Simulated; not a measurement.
# CuI: electron bands by LDA, PBEsol and PBE

Marshite (CuI) (space group F4̄3m, No. 216); a = 6.063 Å. The same cell and path were run with LDA, PBEsol and PBE. Each set has its zero at its own valence-band top.

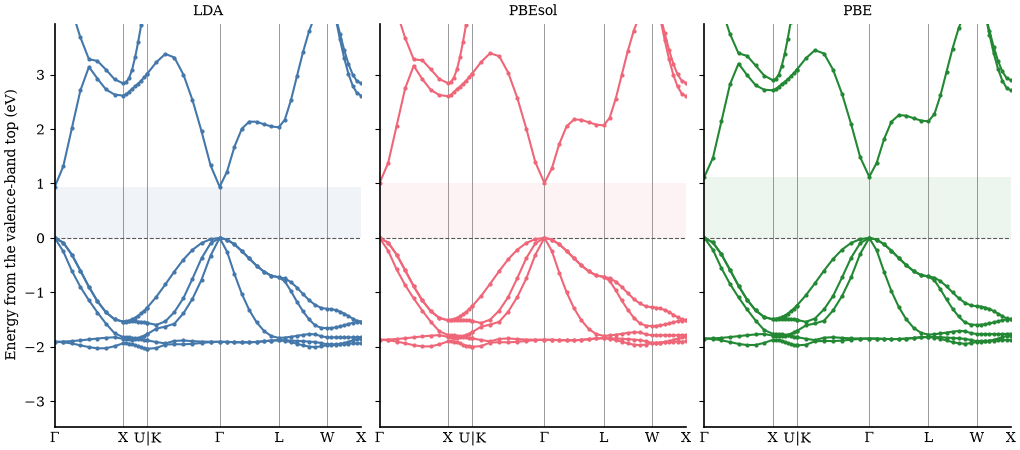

| functional | gap on the path (eV) | smallest vertical gap (eV) | valence top | conduction bottom |
| --- | --- | --- | --- | --- |
| LDA | 0.94 | 0.94 | Γ | Γ |
| PBEsol | 1.01 | 1.01 | Γ | Γ |
| PBE | 1.12 | 1.12 | Γ | Γ |

PBE gives the widest gap on this path, 1.12 eV, and LDA the narrowest, 0.94 eV: 0.18 eV apart. Both band edges stay at the same points. Spin–orbit coupling is left out; with I in the crystal it would split and shift some of these bands, gaps included.

Unless a measurement is named, the values are calculated.

Wall times of the underlying runs (CuI, 2 atoms, k-mesh 8×8×8, cutoff 420 eV), all on 4 threads of Arm Neoverse V2, shared host:

| run | level | dense mesh | wall time |
| --- | --- | --- | --- |
| SCF | LDA | – | 1.2 s |
| SCF, dense-mesh levels and bands, from a saved state | LDA | 18×18×18 | 6.9 s |
| SCF | PBE | – | 1.6 s |
| SCF, dense-mesh levels and bands, from a saved state | PBE | 16×16×16 | 5.1 s |
| SCF | PBEsol | – | 1.2 s |
| SCF, dense-mesh levels and bands, from a saved state | PBEsol | 16×16×16 | 5.2 s |
